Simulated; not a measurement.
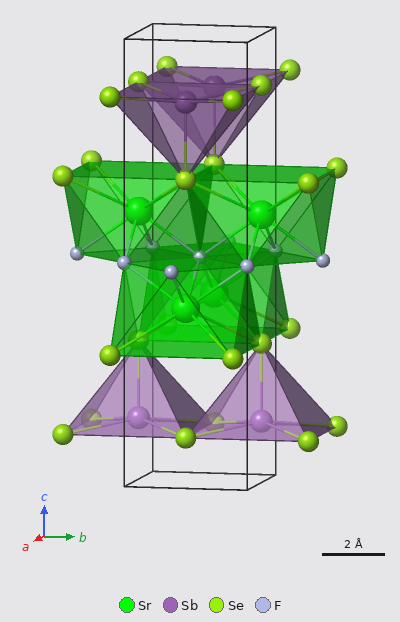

Figure 1. The structure (polyhedral view of the cell of the calculation, seen slightly off an axis; polyhedra are completed across the faces of the cell). An atom can appear more than once, as a periodic image.

SrSbSe₂F: single-point calculation

- system: SrSbSe₂F (P4/nmm, 10 atoms in the cell)
- method: DFT LDA, scalar-relativistic, plane waves, PAW, no spin polarisation

The structure derives from a Materials Project entry. Figures and captions count atoms from 1; the log counts them from 0 in places.

## The program's output
```
scf.n_extra_bands = 10 over 64 filled bands (N_el = 128.0): the run solves 74 bands
Engine: dft, aarch64-unknown-linux-gnu
Pseudopotentials: kind: paw
Pseudopotential: Sr, paw, valence charge 10, recommended cutoff 420 eV (normal), Sr.paw
Pseudopotential: Sb, paw, valence charge 15, recommended cutoff 420 eV (normal), Sb.paw
Pseudopotential: Se, paw, valence charge 16, recommended cutoff 420 eV (normal), Se.paw
Pseudopotential: F, paw, valence charge 7, recommended cutoff 420 eV (normal), F.paw
Functional definition: SPW92
  exchange = slater_x
  correlation = pw_c
Crystal: 10 atoms, lattice volume = 250.985 Å³
Basis set: ecut = 420 eV, 4897 PW (Γ)
Bands: 74, of which v1, the nominal top of the filled ones, is band 64 counted from 1 (63 counted from 0)
Symmetry: 16 space group operations
Space group: P4/nmm (ITA 129), of the structure as read, at distance tolerance 6.3e-5 Å
k-points: 20 of 72
Non-local potential: Sr, projectors of the file, l = 0: 3, l = 1: 2, l = 2: 2
Non-local potential: Sb, projectors of the file, l = 0: 2, l = 1: 2, l = 2: 2, l = 3: 2
Non-local potential: Se, projectors of the file, l = 0: 2, l = 1: 2, l = 2: 3, l = 3: 1
Non-local potential: F, projectors of the file, l = 0: 2, l = 1: 2, l = 2: 1
PAW form: soft (Blöchl's): semilocal exchange-correlation on the pseudo side does not see the compensation charge
PAW frozen core: Sr, regenerated for the run's functional, and the local potential with it (the file was generated under x = pbe(κ = 0.804, μ = 0.2195149727645171), c = pbe(β = 0.06672455060314922))
PAW frozen core: Sb, regenerated for the run's functional, and the local potential with it (the file was generated under x = pbe(κ = 0.804, μ = 0.2195149727645171), c = pbe(β = 0.06672455060314922))
PAW frozen core: Se, regenerated for the run's functional, and the local potential with it (the file was generated under x = pbe(κ = 0.804, μ = 0.2195149727645171), c = pbe(β = 0.06672455060314922))
PAW frozen core: F, regenerated for the run's functional, and the local potential with it (the file was generated under x = pbe(κ = 0.804, μ = 0.2195149727645171), c = pbe(β = 0.06672455060314922))
PAW one-centre angular grid: Sr, 110 points (default); XC on 64 Gauss nodes
PAW one-centre angular grid: Sb, 590 points (default); XC on 64 Gauss nodes
PAW one-centre angular grid: Se, 590 points (default); XC on 64 Gauss nodes
PAW one-centre angular grid: F, 110 points (default); XC on 64 Gauss nodes
Initial density: read from a saved state, or passed on in memory by an earlier SCF of this step, an earlier step, the calling program or the single point that the run made first
Stability of the state it starts from, as read at its close in the unpolarized treatment: not read negative (Ritz values of 1 − χ₀K, real part plus size of imaginary part, from 1.0 to 1.1, by its mixing steps under the symmetry group of the SCF that read it)
Initial wavefunctions: pseudopotential atomic-orbital guess
Functional: x = slater, c = lda
iter 1 solved again at ethr=8.31e-7 eV; its pass at ethr=3.10e-3 eV (dr2=1.06e-3 eV) is discarded
SCF iter   1: F=—  HF=-42692.409773 eV  |F-HF|=—  |Δ(HF+E_count)|=         —  Δρ=5.69e-6  dr2=7.66e-8  ethr=8.31e-7  ⟨swp⟩=3.2  Hψ=10145  notcnv=0
eigensolver tolerance schedule: the retry pair's looser diagonalisation over-reported the residual by 13885.92 of it (diagonalisation noise at an unbounded share of the residual, at the tolerance the schedule requests for it); recorded, not acted on — ethr = c·dr2/N_el stays at c = 1.0e-1
preconditioner: auto → LDOS  [insulator: Δε(μ)=0.124 eV  Ē_g=10.786 eV  σ=0.050 eV  W_gap=0.92  n_scr=66 (ndim 8)  ℏωp=18.2 eV  f_vac=0.030  D(μ)=0.81/eV (n_scr^D=2)  ε∞_Penn≈3.8  β→1.0]
SCF iter   2: F=—  HF=-42692.409849 eV  |F-HF|=—  |Δ(HF+E_count)|=   7.61e-5  Δρ=6.38e-6  dr2=2.08e-7  ethr=5.98e-11  ⟨swp⟩=10.8  Hψ=8448  notcnv=0
SCF iter   3: F=-42692.409849 eV  HF=-42692.409849 eV  |F-HF|=2.60e-8  |Δ(HF+E_count)|=   5.92e-8  Δρ=2.55e-6  dr2=2.73e-8  ethr=5.98e-11  ⟨swp⟩=3.0  Hψ=5567  notcnv=0
SCF 1 converged in 3 iterations: F = -42692.409849 eV  dr2 = 2.73e-8
  greatest PAW one-centre occupation: 1.000 electrons in one spin orbital (limit 2), on the Se atom at site 6 (counted from 0), in its partial waves of l = 2
NSCF: frozen V_eff on 2 k-points
SCF converged after 3 iterations
Free energy (F): -42692.409849 eV
Harris-Foulkes:  -42692.409849 eV  (|F-HF|=2.60e-8)
Internal energy: -42692.408831 eV  (E = F + TS)
E sigma→0 (E₀):  -42692.409340 eV
Entropy (-TS):   -0.001018 eV (-0.102 meV/atom)
Fermi energy:    7.281023 eV
--- Per-component energies (eV) ---
  E_band       = -2214.076515
  E_kinetic    = 1789.075579
  E_local      = -16015.445826  (includes V_loc(G=0)·N_el)
  E_nonlocal   = -1062.596483
  E_hartree    = 7270.666242
  E_xc         = -1188.978584
  E_vxc        = -1113.719445  (∫ρ·V_xc dr)
  E_paw        = -21727.387947  (= ΣΔE_a)
  E_vpaw       = -352.720372  (= ΣTr[D̂ρ^β])
  E_aug_tail   = 0.001642  (compensation charges beyond the density's cutoff)
  E_ewald      = -11768.545324
  E_core_change = 10.801870  (= ΣΔE_core)
  E_smearing   = -0.001018  (= −TS)
  E_closure    = 0.000000  (closes the sum)
  Σ components = -42692.409849   (vs F -42692.409849, Δ=0.00e0)
--- Forces (eV/Å), atoms counted from 1 ---
  atom   1  Sr     0.00000000     0.00000000    -0.39958706
  atom   2  Sr     0.00000000     0.00000000     0.39958706
  atom   3  Sb     0.00000000     0.00000000     0.18102985
  atom   4  Sb     0.00000000     0.00000000    -0.18102985
  atom   5  Se     0.00000000     0.00000000     0.07771212
  atom   6  Se     0.00000000     0.00000000    -0.07353404
  atom   7  Se     0.00000000     0.00000000     0.07353404
  atom   8  Se     0.00000000     0.00000000    -0.07771212
  atom   9  F      0.00000000     0.00000000     0.00000000
  atom  10  F     -0.00000000     0.00000000     0.00000000
  max |Σ_I F_I| component: 0.00e0 eV/Å
--- Band table (eV; the first three rows and the last of 20) ---
  k-point 0: bands = ["-40.3440", "-40.3440", "-40.3420", "-40.3420", "-40.2071", "-40.2071", "-40.2071", "-40.2071", "-40.1637", "-40.1637", "-39.6316", "-39.6316", "-39.5852", "-39.5852", "-39.5852", "-39.5852", "-39.4629", "-39.4629", "-39.4603", "-39.4603", "-26.8955", "-26.8588", "-22.1019", "-22.1018", "-22.0953", "-22.0953", "-22.0652", "-22.0651", "-22.0523", "-22.0523", "-22.0520", "-22.0520", "-15.8216", "-15.4152", "-8.9632", "-8.9632", "-8.9324", "-8.8588", "-8.8588", "-8.7653", "-6.3805", "-6.1856", "-4.8656", "-4.8235", "-0.5345", "-0.2930", "1.8956", "1.8956", "1.9076", "2.2114", "3.0121", "3.0121", "3.2607", "3.9503", "3.9503", "4.1808", "4.1808", "4.4294", "5.7152", "6.3056", "6.4729", "6.4729", "6.5317", "6.5317", "9.8725", "10.2819", "10.5376", "10.9028", "10.9966", "10.9966", "11.1299", "11.1605", "11.1605", "11.2179"]
  k-point 1: bands = ["-40.3440", "-40.3440", "-40.3420", "-40.3420", "-40.2071", "-40.2071", "-40.2071", "-40.2071", "-40.1637", "-40.1637", "-39.6316", "-39.6316", "-39.5853", "-39.5853", "-39.5852", "-39.5852", "-39.4629", "-39.4629", "-39.4603", "-39.4603", "-26.8955", "-26.8588", "-22.1019", "-22.1018", "-22.0953", "-22.0953", "-22.0652", "-22.0651", "-22.0523", "-22.0523", "-22.0520", "-22.0520", "-15.8216", "-15.4152", "-8.9632", "-8.9632", "-8.9324", "-8.8588", "-8.8588", "-8.7652", "-6.3819", "-6.1836", "-4.8805", "-4.8090", "-0.5017", "-0.3331", "1.8956", "1.8956", "1.9047", "2.2115", "3.0120", "3.0120", "3.4084", "3.9526", "3.9526", "4.1518", "4.1783", "4.1783", "5.9917", "6.2168", "6.5011", "6.5011", "6.5039", "6.5039", "9.6803", "10.0654", "10.6083", "10.8329", "10.9942", "10.9942", "11.1630", "11.1630", "11.2697", "11.6798"]
  k-point 2: bands = ["-40.3440", "-40.3440", "-40.3420", "-40.3420", "-40.2071", "-40.2071", "-40.2071", "-40.2071", "-40.1637", "-40.1637", "-39.6316", "-39.6316", "-39.5853", "-39.5853", "-39.5852", "-39.5852", "-39.4629", "-39.4629", "-39.4603", "-39.4603", "-26.8896", "-26.8578", "-22.1006", "-22.1005", "-22.0961", "-22.0961", "-22.0645", "-22.0644", "-22.0527", "-22.0525", "-22.0522", "-22.0520", "-15.8075", "-15.4571", "-9.0098", "-8.9501", "-8.9436", "-8.8972", "-8.8596", "-8.7268", "-6.2175", "-6.0307", "-4.8442", "-4.8010", "-0.9514", "-0.7305", "1.9022", "1.9537", "1.9920", "2.2354", "2.8779", "2.9136", "3.2210", "3.8331", "4.1867", "4.4134", "4.7557", "4.8997", "5.4590", "5.7841", "6.3706", "6.4385", "6.4957", "6.5019", "9.7097", "9.7629", "10.0379", "10.2453", "10.2911", "10.5564", "11.0762", "11.3210", "11.7805", "11.8727"]
  k-point 19: bands = ["-40.3440", "-40.3440", "-40.3417", "-40.3417", "-40.2071", "-40.2071", "-40.2071", "-40.2071", "-40.1636", "-40.1636", "-39.6315", "-39.6315", "-39.5853", "-39.5853", "-39.5853", "-39.5853", "-39.4629", "-39.4629", "-39.4601", "-39.4601", "-26.8497", "-26.8497", "-22.1024", "-22.1024", "-22.0912", "-22.0912", "-22.0601", "-22.0601", "-22.0539", "-22.0539", "-22.0535", "-22.0535", "-15.7178", "-15.7178", "-9.0424", "-9.0424", "-8.9841", "-8.9841", "-8.7609", "-8.7609", "-4.9583", "-4.9583", "-4.8876", "-4.8876", "-1.2757", "-1.2757", "1.6724", "1.6724", "1.9505", "1.9505", "2.2315", "2.2315", "2.5598", "2.5598", "3.0863", "3.0863", "4.4715", "4.4715", "5.1418", "5.1418", "5.1833", "5.1833", "6.0410", "6.0410", "9.9913", "9.9913", "10.9033", "10.9033", "11.5207", "11.5207", "12.0719", "12.0719", "13.3013", "13.3013"]
--- Band densities, each state counted as filled ---
  window                                       electrons  max residual (eV)  cut levels
  e_range: [-0.25, 0.25]                        0.444444             5.0e-5           0
  e_range: [-1.2, 0]                            5.833333             2.3e-6           0
  e_range: [0, 1.2]                             1.777778             1.6e-4           0
  e_range: [-5.63, -3.74]                      15.388889             2.3e-6           0
  e_range: [-3.74, -1.87]                       9.722222             1.7e-6           0
  e_range: [-9.36, -7.54]                       4.000000             2.3e-6           0
  e_range: [-13.69, -12.04]                     8.000000             2.0e-6           0
```

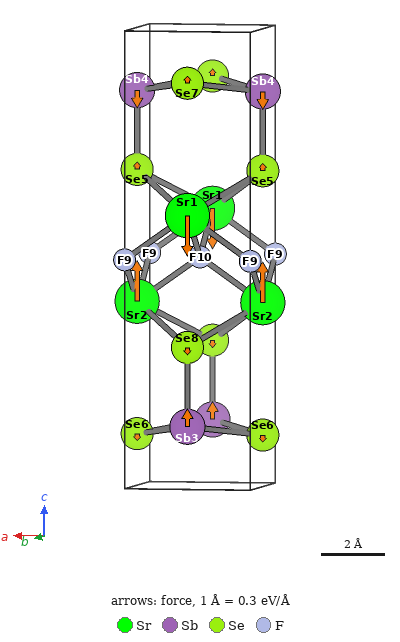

Figure 2. Forces on the atoms as orange arrows (ball-and-stick view of the cell of the calculation, seen at an oblique angle; atoms are numbered from 1 in the order of the input). The largest act on Sr1, Sr2 (0.40 eV/Å); Sb3, Sb4 (0.18 eV/Å). The geometry is not a stationary point of this energy.

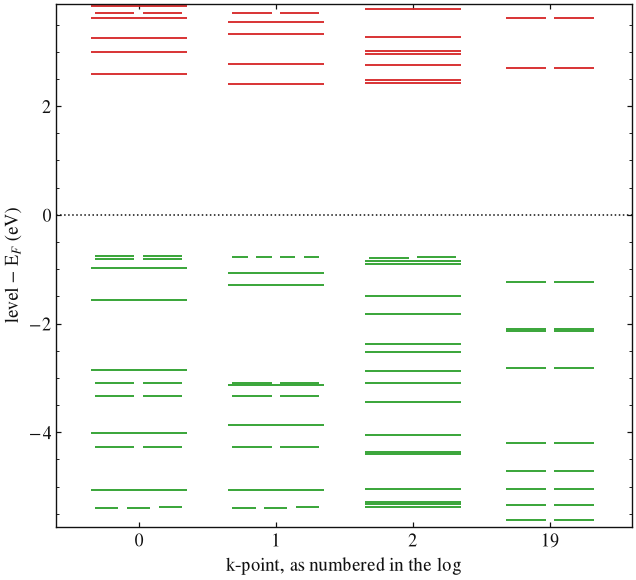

Figure 3. Kohn–Sham levels near the Fermi level (dotted) at the few k-points that the log prints; levels within 0.02 eV of each other stand side by side. Among these points the highest filled and lowest empty levels are 3.15 eV apart; the gap on the full mesh, 0.12 eV, has an edge at a point that isn't printed.

The run was set up as follows.

## Input file
```yaml
crystal:
  lattice:
    - [4.124, 0.0, 0.0]
    - [0.0, 4.124, 0.0]
    - [0.0, 0.0, 14.757428]
  atoms:
    - { symbol: Sr, position: [0.5, 0.0, 0.598299] }
    - { symbol: Sr, position: [0.0, 0.5, 0.401701] }
    - { symbol: Sb, position: [0.5, 0.0, 0.137093] }
    - { symbol: Sb, position: [0.0, 0.5, 0.862907] }
    - { symbol: Se, position: [0.0, 0.5, 0.689715] }
    - { symbol: Se, position: [0.0, 0.5, 0.112633] }
    - { symbol: Se, position: [0.5, 0.0, 0.887367] }
    - { symbol: Se, position: [0.5, 0.0, 0.310285] }
    - { symbol: F, position: [0.0, 0.0, 0.5] }
    - { symbol: F, position: [0.5, 0.5, 0.5] }
basis:
  ecutwfc: 420
  fft_grid_basis: typed
kpoints:
  mp_grid: { grid: [6, 6, 2] }
hamiltonian:
  xc: lda
  pseudopotentials: { kind: paw }
scf:
  occupations: { method: gaussian, width: 0.05 }
  n_extra_bands: 10
output:
  forces: true
  stress: false
  eigenvalues: true
  bader: false
  write_density: false
  volumetric_format: npy
  band_densities:
    - { e_range: [-0.25, 0.25] }
    - { e_range: [-1.2, 0.0] }
    - { e_range: [0.0, 1.2] }
    - { e_range: [-5.63, -3.74] }
    - { e_range: [-3.74, -1.87] }
    - { e_range: [-9.36, -7.54] }
    - { e_range: [-13.69, -12.04] }
  dos:
    e_range: [-30, 8]
    de: 0.02
    method: { smearing: { sigma: 0.03, scheme: gaussian } }
    projected: { site_lists: { F: [F], Sb: [Sb], Se: [Se], Sr: [Sr] } }
checkpoint:
  read: start.run
  write: ck
  compress: false
  write_wavefunctions: false
  write_every: 100000
```

Run as:
```bash
dft run input.yaml --threads 2 --pin off --max-ram 4096MiB --backend cpu --events-out ev --progress --plain --runs-dir out
```

## Results in brief

| quantity | value |
| --- | --- |
| outcome | converged |
| space group (tolerance 0.01 Å) | P4/nmm (129) |
| electrons treated | 128 |
| free energy | −42692.4098 eV |
| Fermi energy | 7.281 eV |
| gap on the k-point mesh | 0.12 eV |
| largest force (length of the vector) | 0.400 eV/Å |
| hardware | 2 threads of Arm Neoverse N1, 98 GiB of memory available, shared host |
| wall time | 25 s (CPU time 48 s) |
| peak memory | 0.67 GiB |
